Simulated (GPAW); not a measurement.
# Energy mapping worked by hand: MnS (Browneite)

Can a spin model with one coupling foretell the energy of a further order of MnS (Browneite)?

Method: PBE with U = 4 eV on Mn d; plane waves with GPAW's PAW setups, scalar-relativistic, in GPAW 26.7.0.

## (1) The starting structure

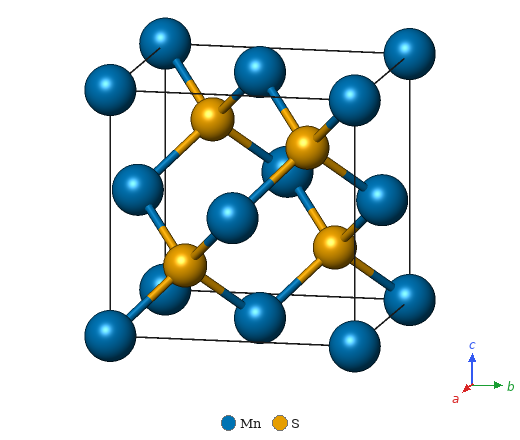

The cell as given, slightly off an axis (manganese blue, sulfur orange). This picture shows the conventional cell, with its axes. Bonds to atoms that aren't drawn are left out. Some periodic images of atoms are drawn too.

## (2) The parallel order

All energies count from this run. A Hubbard U of customary size acts on the open shell; it was not fitted to this crystal.

File order1.py:

```python
import json
import numpy as np
from ase import Atoms
from ase.parallel import paropen, parprint
from gpaw import GPAW

atoms = Atoms(['Mn', 'S'],
    cell=[[0.0, 2.8, 2.8],
         [2.8, 0.0, 2.8],
         [2.8, 2.8, 0.0]],
    scaled_positions=[[0.0, 0.0, 0.0],
         [0.25, 0.25, 0.25]],
    pbc=True,
    magmoms=[4.5, 0.0])
atoms.calc = GPAW(mode={'name': 'pw', 'ecut': 550},
    xc='PBE',
    kpts={'size': (8, 8, 8), 'gamma': True},
    occupations={'name': 'fermi-dirac', 'width': 0.05},
    convergence={'density': 1e-05, 'energy': 1e-05},
    maxiter=200,
    setups={'Mn': ':d,4.0'},
    symmetry={'tolerance': 1e-4},
    txt='order1.txt')
e = atoms.get_potential_energy(force_consistent=True)
res = {'free_energy': e, 'energy_sigma0': atoms.get_potential_energy(), 'fermi_energy': atoms.calc.get_fermi_level()}
res['moments'] = atoms.get_magnetic_moments().tolist()
res['total'] = atoms.get_magnetic_moment()
parprint('site moments (muB):', np.round(res['moments'], 3))
parprint(f"total moment: {res['total']:.3f} muB")
parprint(f'free energy: {e:.6f} eV')
atoms.calc.write('order1.gpw')
n = atoms.calc.get_pseudo_density()
up, down = (atoms.calc.get_pseudo_density(spin=i) for i in (0, 1))
np.savez('grids.npz', density=n, spin=up - down)
with paropen('results.json', 'w') as f:
    json.dump(res, f)
```

On the command line:

```
$ OMP_NUM_THREADS=1 mpirun -n 4 gpaw python order1.py > order1.log
```

What it wrote:

```text
site moments (muB): [4.49  0.033]
total moment: 5.000 muB
free energy: -14.229207 eV

--- order1.txt ---
Input parameters:
  mode=PW(ecut=550),
  convergence={'density': 1e-05, 'energy': 1e-05},
  kpts=MonkhorstPack(size=(8, 8, 8), gamma=True),
  maxiter=200,
  occupations=Occupations(name='fermi-dirac', width=0.05),
  setups={'Mn': ':d,4.0'},
  symmetry=Symmetry(tolerance=0.0001),
  xc=XC(name='PBE')

[...]
|         13 |         5.861 |     0.000 |         9.774 |     0.000 |
|         14 |        10.698 |     0.000 |        11.722 |     0.000 |
|         15 |        10.698 |     0.000 |        11.722 |     0.000 |
|         16 |        10.698 |     0.000 |        11.722 |     0.000 |

Gap: 1.241 eV
Transition (v -> c):
  (s=0, k=0, n=12, [0.00, 0.00, 0.00]) -> (s=1, k=24, n=8, [0.50, 0.50, 0.00])
Direct/indirect transitions are different
Direct gap: 1.315 eV
Transition at: (s=0, k=0, n=12, [0.00, 0.00, 0.00])

[key lines of the parts left out:]
Free energy:     -14.229207
Converged in 11 steps
dipole moment: (-15.083728, -15.083728, -15.083728)  # |e|*Ang
Fermi level: 5.165
```

It took 15 s on 4 MPI ranks of Intel Xeon Platinum 8259CL at 2.50GHz (Skylake/Cascade Lake), shared host; peak memory 0.76 GiB.

Spin moment in the augmentation sphere by atom:

| atom | spin moment in the augmentation sphere (μB) |
| --- | --- |
| Mn1 | 4.49 |
| S2 | 0.03 |

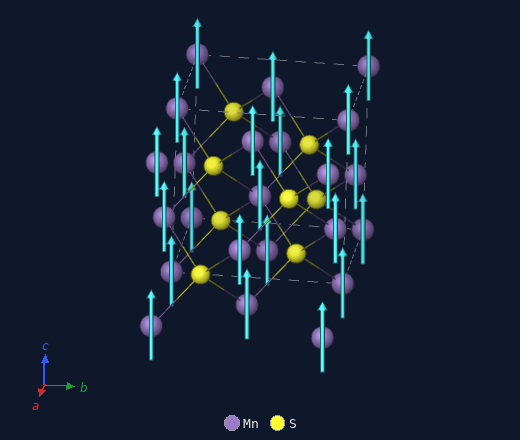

Spin moment in the augmentation sphere as arrows, the longest 4.49 μB. Up and down stand for the sign. Arrows give size and sign along the axis of quantisation, drawn up and down the page. Bonds to atoms that aren't drawn are left out. 2×1×1 conventional cells are drawn. Some periodic images of atoms are drawn too.

This step gave:

* magnetization: 5 μB
* final state: ferromagnetic

After 11 cycles the largest moment stands at 4.49 μB.

## (3) The orders used for the fit

The other orders were run with the same settings, on meshes that hold the same points. Free energies (smearing 0.05 eV, its entropy term included) are divided by the number of Mn atoms; q is in fractions of the reciprocal vectors of the first run's cell.

```csv
order,atoms,mesh,free energy (eV),eV per Mn,largest moment (μB)
F +,2,8×8×8,-14.2292,-14.2292,4.49
"AF q=(0,1/2,1/2) +-",4,8×4×8,-28.6690,-14.3345,4.41
```

## (4) Counting neighbours

With E = −Σ J e_i·e_j over ordered pairs of unit vectors, turning a neighbour from parallel to opposed costs 2J a Mn atom. So an order lies 2 Σ n J over the parallel one, n being the opposed neighbours in each shell.

```csv
shell,distance (Å),neighbours,"opposed in AF q=(0,1/2,1/2) +-","opposed in AF q=(0,0,1/2) +-"
J1,3.96,12,8,6
J2,5.60,6,0,6
```

Only J1 is kept.

## (5) Solving

```
2 × 8 × J1 = -105.31 meV    (AF q=(0,1/2,1/2) +-)
J1 = -6.58 meV
```

## (6) The test

The couplings now give the orders that were left out:

```
2 × 6 × (-6.58) = -78.96 meV    (AF q=(0,0,1/2) +-)
```

The runs themselves:

```
            order  atoms   mesh  free energy (eV)  eV per Mn  largest moment (μB)  over the parallel order (meV)  foretold (meV)
AF q=(0,0,1/2) +-      4  8×8×4          -28.6207   -14.3103                 4.43                         -81.13          -78.96
```

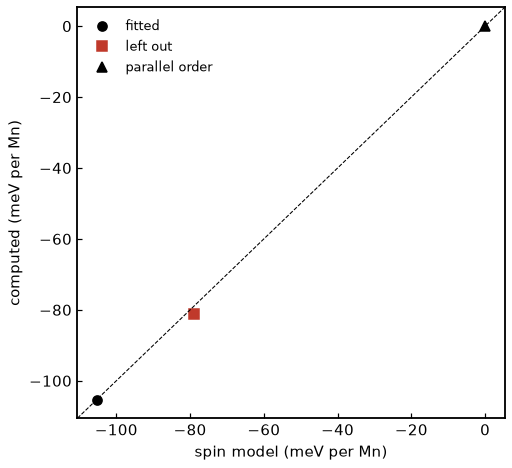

Computed energies of the orders against the model; the dashed line marks agreement.

## (7) What came out

| Item | Value |
| --- | --- |
| J1 (Mn–Mn at 3.96 Å) | -6.58 meV |
| largest miss on the orders left out | 2.2 meV |

**Reading.** The model misses the order left out by 2.2 meV, 2.1 % of the span of the orders, so it holds on this test. The first dropped shell that the test feels is J2 at 5.60 Å. The site moments spread by 1.8 % over the orders. The couplings are effective ones: further shells with opposed neighbours are folded into them or show in the miss. No mean-field temperature is given: it needs a model that holds, an unfrustrated order and couplings in all three dimensions.

[Logs and program files are shortened in this print: banners, set-up blocks, solver, clock and traceback lines can be left out without a mark of their own.]

[Logs are printed without paths, hosts, clocks, repeated set-up lines and the standing remarks that a program may print on its own settings, such as how far it seeks lower states.]

[Hosts, paths, dates, database ids (printed as entryN), source tags and the programs' standing remarks are cut or masked in the printed files.]

[Where a cell is said to come from a database of computed structures, the database is the Materials Project.]
